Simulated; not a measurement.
# Band structure of PbSe

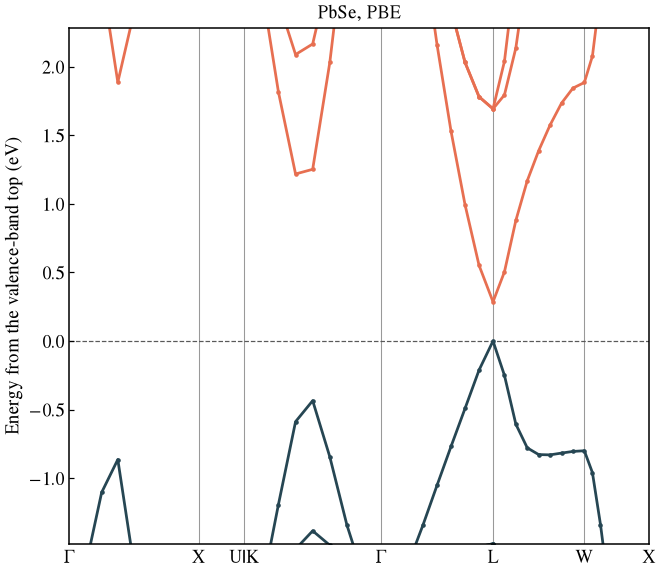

Clausthalite (PbSe), cubic, space group Fm3̄m (No. 225), with a = 6.121 Å. The bands below were calculated with the PBE functional (a plane-wave cutoff of 420 eV and 10 × 10 × 10 k-points). Dots are the computed points. Zero is the top of the valence band.

Both band edges lie at L on this path. The smallest gap on the path, 0.29 eV, is a vertical one to within 0.01 eV. The run leaves out spin–orbit coupling, which for Pb splits and shifts bands noticeably.

| point | highest filled (eV) | lowest empty (eV) | difference (eV) |
| --- | --- | --- | --- |
| Γ | −1.89 | 4.71 | 6.59 |
| X | −3.24 | 3.69 | 6.93 |
| U | −2.40 | 3.39 | 5.79 |
| K | −2.40 | 3.39 | 5.79 |
| L | 0.00 | 0.29 | 0.29 |
| W | −0.80 | 1.89 | 2.69 |

Some of these levels lie outside the frame of the plot.

Run times and hardware (PBE, PbSe, 2 atoms, k-mesh 10×10×10, cutoff 420 eV), all on 4 threads of Intel Xeon 6975P-C (Granite Rapids), shared host:

| run | dense mesh | wall time |
| --- | --- | --- |
| SCF | – | 1.1 s |
| SCF, dense-mesh levels and bands, from a saved state | 10×10×10 | 1.4 s |
